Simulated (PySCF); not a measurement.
# NCO (SMILES [N]=C=O): UB2PLYP/STO-3G

Aim: the energy change on altering one bond length of NCO at UB2PLYP/STO-3G, from 2 runs. The job is set up through a Python script.

The calculation is run with PySCF 2.14.0.

## 1. The molecule

NCO: 3 atoms, total charge 0, spin state doublet. As SMILES, `[N]=C=O`. The coordinates come from a PBE0-D4/def2-TZVP relaxation.

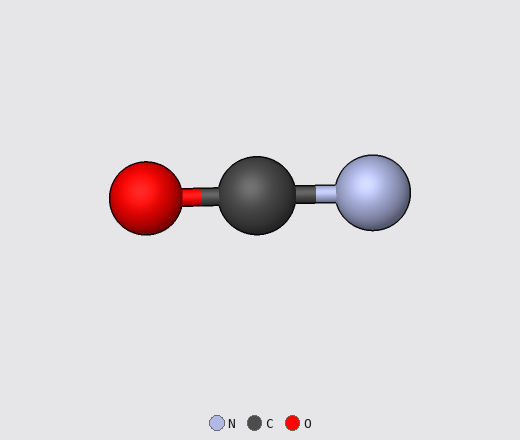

Viewed from a chosen angle; nitrogen light blue, carbon dark grey, oxygen red.

## 2. The energy at UB2PLYP/STO-3G

Input file job.py:

```python
from pyscf import gto, dft, mp

system = gto.M(
    atom='N 0.968200 0.423100 0.579200; C -0.013800 -0.006000 -0.008300; O -0.954400 -0.417100 -0.571000',
    basis='sto-3g',
    max_memory=1860,
    spin=1,
    charge=0,
    verbose=4,
)

calc0 = dft.UKS(system, xc='0.53*HF + 0.47*B88, 0.73*LYP')
calc0.conv_tol = 1e-10
calc0.grids.level = 5
calc0.kernel()
if not calc0.converged:
    calc0 = calc0.newton().run(calc0.mo_coeff, calc0.mo_occ)

pt = mp.MP2(calc0, frozen=3).run()
e_tot = calc0.e_tot + 0.27 * pt.e_corr
print('PT2 part  %.8f' % (0.27 * pt.e_corr))
print(f'total energy: {e_tot:.8f} hartree')
```

On the command line:

```sh
$ OMP_NUM_THREADS=1 python job.py
```

Output:

```text
PySCF version 2.14.0

[INPUT] num. atoms = 3
[INPUT] num. electrons = 21
[INPUT] charge = 0
[INPUT] spin (= nelec alpha-beta = 2S) = 1
[INPUT] symmetry False subgroup None
[INPUT] Mole.unit = angstrom
[INPUT] Symbol           X                Y                Z      unit          X                Y                Z       unit  Magmom
[INPUT]  1 N      0.968200000000   0.423100000000   0.579200000000 AA    1.829632833804   0.799543123303   1.094529371348 Bohr   0.0
[INPUT]  2 C     -0.013800000000  -0.006000000000  -0.008300000000 AA   -0.026078220519  -0.011338356747  -0.015684726834 Bohr   0.0
[INPUT]  3 O     -0.954400000000  -0.417100000000  -0.571000000000 AA   -1.803554613285  -0.788204766556  -1.079033617127 Bohr   0.0

nuclear repulsion = 52.2688804808334
number of shells = 9
number of NR pGTOs = 45
number of NR cGTOs = 15
basis = sto-3g
ecp = {}

******** <class 'pyscf.dft.uks.UKS'> ********
method = UKS
initial guess = minao
damping factor = 0
level_shift factor = 0
DIIS = <class 'pyscf.scf.diis.CDIIS'>
diis_start_cycle = 1
diis_space = 8
diis_damp = 0
SCF conv_tol = 1e-10
SCF conv_tol_grad = None
SCF max_cycles = 50
direct_scf = True
direct_scf_tol = 1e-13
number electrons alpha = 11  beta = 10
XC library pyscf.dft.libxc version 7.0.0
    S. Lehtola, C. Steigemann, M. J.T. Oliveira, and M. A.L. Marques.,  SoftwareX 7, 1–5 (2018)
XC functionals = 0.53*HF + 0.47*B88, 0.73*LYP
    A. D. Becke.,  Phys. Rev. A 38, 3098 (1988)
    C. Lee, W. Yang, and R. G. Parr.,  Phys. Rev. B 37, 785 (1988)
    B. Miehlich, A. Savin, H. Stoll, and H. Preuss.,  Chem. Phys. Lett. 157, 200 (1989)
radial grids:
    Treutler-Ahlrichs [JCP 102, 346 (1995); DOI:10.1063/1.469408] (M4) radial grids

becke partition: Becke, JCP 88, 2547 (1988); DOI:10.1063/1.454033
pruning grids: <function nwchem_prune>
grids dens level: 5
symmetrized grids: False
atomic radii adjust function: <function treutler_atomic_radii_adjust>
small_rho_cutoff = 0
Set gradient conv threshold to 1e-05
tot grids = 128072
init E= -166.015457322253
[... the frontier-level lines of each cycle are left out ...]


cycle= 1 E= -165.344869134872  delta_E= 0.671  |g|= 0.419  |ddm|=  2.1
cycle= 2 E= -165.337974383919  delta_E= 0.00689  |g|= 0.48  |ddm|= 0.943
cycle= 3 E= -165.45138718451  delta_E= -0.113  |g|= 0.0897  |ddm|= 0.509
cycle= 4 E= -165.456764255636  delta_E= -0.00538  |g|= 0.036  |ddm|= 0.134
cycle= 5 E= -165.458998048927  delta_E= -0.00223  |g|= 0.0122  |ddm|= 0.0923
cycle= 6 E= -165.459643434132  delta_E= -0.000645  |g|= 0.00356  |ddm|= 0.0706
cycle= 7 E= -165.459679606164  delta_E= -3.62e-05  |g|= 0.000948  |ddm|= 0.016
cycle= 8 E= -165.45968395572  delta_E= -4.35e-06  |g|= 0.00039  |ddm|= 0.00622
cycle= 9 E= -165.459684768849  delta_E= -8.13e-07  |g|= 0.000168  |ddm|= 0.00285
cycle= 10 E= -165.459684950964  delta_E= -1.82e-07  |g|= 5.63e-05  |ddm|= 0.00161
cycle= 11 E= -165.459684964646  delta_E= -1.37e-08  |g|= 9.56e-06  |ddm|= 0.000462
cycle= 12 E= -165.459684964859  delta_E= -2.13e-10  |g|= 4.57e-06  |ddm|= 3.84e-05
cycle= 13 E= -165.459684964897  delta_E= -3.83e-11  |g|= 6.36e-07  |ddm|= 1.83e-05
Extra cycle  E= -165.459684964898  delta_E= -3.98e-13  |g|= 4.47e-07  |ddm|= 1.4e-06
converged SCF energy = -165.459684964898  <S^2> = 0.80988364  2S+1 = 2.059013

******** <class 'pyscf.mp.ump2.UMP2'> ********
nocc = (np.int64(8), np.int64(7)), nmo = (12, 12)
frozen orbitals 3
E(UMP2) = -165.687611214781  E_corr = -0.227926249883194
E(SCS-UMP2) = -165.67988957151  E_corr = -0.220204606612674
E_corr(same-spin) = -0.0615079537467208
E_corr(oppo-spin) = -0.166418296136473
PT2 part  -0.06154009
total energy: -165.52122505 hartree
```

Run time: 3.3 s. Hardware: 1 thread of Intel Xeon Platinum 8488C (Sapphire Rapids), shared host; peak memory 0.19 GiB.

## 3. The distorted shape

Input file run.py:

```python
from pyscf import gto, dft, mp

molecule = gto.M(
    atom='N 1.753770 0.766367 1.049182; C -0.013800 -0.006000 -0.008300; O -0.954400 -0.417100 -0.571000',
    basis='sto-3g',
    verbose=4,
    charge=0,
    spin=1,
    max_memory=1860,
)

mf = dft.UKS(molecule)
mf.xc = '0.53*HF + 0.47*B88, 0.73*LYP'
mf.conv_tol = 1e-10
mf.grids.level = 5
mf.kernel()
if not mf.converged:
    mf = mf.newton().run(mf.mo_coeff, mf.mo_occ)

pt = mp.MP2(mf, frozen=3).run()
etot = mf.e_tot + 0.27 * pt.e_corr
print('PT2 part  %.8f' % (0.27 * pt.e_corr))
print('E = %.10f Eh' % etot)
```

On the command line:

```sh
$ OMP_NUM_THREADS=1 python run.py
```

Output:

```text
PySCF version 2.14.0

[INPUT] num. atoms = 3
[INPUT] num. electrons = 21
[INPUT] charge = 0
[INPUT] spin (= nelec alpha-beta = 2S) = 1
[INPUT] symmetry False subgroup None
[INPUT] Mole.unit = angstrom
[INPUT] Symbol           X                Y                Z      unit          X                Y                Z       unit  Magmom
[INPUT]  1 N      1.753770000000   0.766367000000   1.049182000000 AA    3.314144985478   1.448223740905   1.982666634823 Bohr   0.0
[INPUT]  2 C     -0.013800000000  -0.006000000000  -0.008300000000 AA   -0.026078220519  -0.011338356747  -0.015684726834 Bohr   0.0
[INPUT]  3 O     -0.954400000000  -0.417100000000  -0.571000000000 AA   -1.803554613285  -0.788204766556  -1.079033617127 Bohr   0.0

nuclear repulsion = 40.5939722265078
number of shells = 9
number of NR pGTOs = 45
number of NR cGTOs = 15
basis = sto-3g
ecp = {}

******** <class 'pyscf.dft.uks.UKS'> ********
method = UKS
initial guess = minao
damping factor = 0
level_shift factor = 0
DIIS = <class 'pyscf.scf.diis.CDIIS'>
diis_start_cycle = 1
diis_space = 8
diis_damp = 0
SCF conv_tol = 1e-10
SCF conv_tol_grad = None
SCF max_cycles = 50
direct_scf = True
direct_scf_tol = 1e-13
number electrons alpha = 11  beta = 10
XC library pyscf.dft.libxc version 7.0.0
    S. Lehtola, C. Steigemann, M. J.T. Oliveira, and M. A.L. Marques.,  SoftwareX 7, 1–5 (2018)
XC functionals = 0.53*HF + 0.47*B88, 0.73*LYP
    A. D. Becke.,  Phys. Rev. A 38, 3098 (1988)
    C. Lee, W. Yang, and R. G. Parr.,  Phys. Rev. B 37, 785 (1988)
    B. Miehlich, A. Savin, H. Stoll, and H. Preuss.,  Chem. Phys. Lett. 157, 200 (1989)
radial grids:
    Treutler-Ahlrichs [JCP 102, 346 (1995); DOI:10.1063/1.469408] (M4) radial grids

becke partition: Becke, JCP 88, 2547 (1988); DOI:10.1063/1.454033
pruning grids: <function nwchem_prune>
grids dens level: 5
symmetrized grids: False
atomic radii adjust function: <function treutler_atomic_radii_adjust>
small_rho_cutoff = 0
Set gradient conv threshold to 1e-05
tot grids = 128072
init E= -165.170308208772
[... the frontier-level lines of each cycle are left out ...]


cycle= 1 E= -165.166541413573  delta_E= 0.00377  |g|= 0.442  |ddm|= 1.89
cycle= 2 E= -165.021479759227  delta_E= 0.145  |g|= 0.769  |ddm|= 1.13
cycle= 3 E= -165.308079945384  delta_E= -0.287  |g|= 0.0469  |ddm|= 0.639
cycle= 4 E= -165.312775577217  delta_E= -0.0047  |g|= 0.0178  |ddm|= 0.177
cycle= 5 E= -165.313374434415  delta_E= -0.000599  |g|= 0.00346  |ddm|= 0.0613
cycle= 6 E= -165.313401963502  delta_E= -2.75e-05  |g|= 0.000559  |ddm|= 0.0151
cycle= 7 E= -165.31340329214  delta_E= -1.33e-06  |g|= 0.000184  |ddm|= 0.00364
cycle= 8 E= -165.313403431861  delta_E= -1.4e-07  |g|= 9.36e-05  |ddm|= 0.00102
cycle= 9 E= -165.313403475387  delta_E= -4.35e-08  |g|= 4.85e-05  |ddm|= 0.00053
cycle= 10 E= -165.313403491645  delta_E= -1.63e-08  |g|= 2.45e-05  |ddm|= 0.000395
cycle= 11 E= -165.313403495685  delta_E= -4.04e-09  |g|= 2.97e-05  |ddm|= 0.000115
cycle= 12 E= -165.313403489618  delta_E= 6.07e-09  |g|= 1.66e-05  |ddm|= 0.000218
cycle= 13 E= -165.313403488667  delta_E= 9.51e-10  |g|= 5.41e-06  |ddm|= 0.000169
cycle= 14 E= -165.313403488812  delta_E= -1.45e-10  |g|= 2.56e-06  |ddm|= 3.96e-05
cycle= 15 E= -165.313403488863  delta_E= -5.11e-11  |g|= 2.4e-06  |ddm|= 1.52e-05
Extra cycle  E= -165.313403488896  delta_E= -3.34e-11  |g|= 2.4e-06  |ddm|= 9.91e-06
converged SCF energy = -165.313403488896  <S^2> = 0.75110378  2S+1 = 2.0011035

******** <class 'pyscf.mp.ump2.UMP2'> ********
nocc = (np.int64(8), np.int64(7)), nmo = (12, 12)
frozen orbitals 3
E(UMP2) = -165.527612751897  E_corr = -0.214209263000613
E(SCS-UMP2) = -165.524764765934  E_corr = -0.211361277037987
E_corr(same-spin) = -0.0527190444954791
E_corr(oppo-spin) = -0.161490218505134
PT2 part  -0.05783650
E = -165.3712399899 Eh
```

Run time: 3.9 s. Hardware: 1 thread of Intel Xeon Platinum 8488C (Sapphire Rapids), shared host; peak memory 0.19 GiB.

## 4. Summary of results

Level: UB2PLYP/STO-3G, 3 core orbitals frozen.

```
                                                                 quantity          value
                                                first shape: total energy  -165.52123 Eh
                                    first shape: dipole moment (SCF part)         1.10 D
    first shape: HOMO energy (SCF part's orbitals) (highest over α and β)       -7.21 eV
     first shape: LUMO energy (SCF part's orbitals) (lowest over α and β)       -0.26 eV
                                                        first shape: ⟨S²⟩          0.810
                                            distorted shape: total energy  -165.37124 Eh
                                distorted shape: dipole moment (SCF part)         1.36 D
distorted shape: HOMO energy (SCF part's orbitals) (highest over α and β)       -3.97 eV
 distorted shape: LUMO energy (SCF part's orbitals) (lowest over α and β)        3.22 eV
                                                    distorted shape: ⟨S²⟩          0.751
        energy change with the N1–C2 bond stretched from 1.222 to 2.200 Å       4.081 eV
```

**Reading.** With the N1–C2 bond stretched from 1.222 to 2.200 Å the energy rises by 4.08 eV (394 kJ/mol). The first shape isn't relaxed at this level, so the change isn't measured from a minimum. The minimal basis adds a large error of its own. Mulliken charges (first shape) run from -0.15 on N1 to +0.25 on C2; they depend strongly on the basis. Mulliken charges (distorted shape) run from -0.12 on O3 to +0.20 on C2; they depend strongly on the basis.
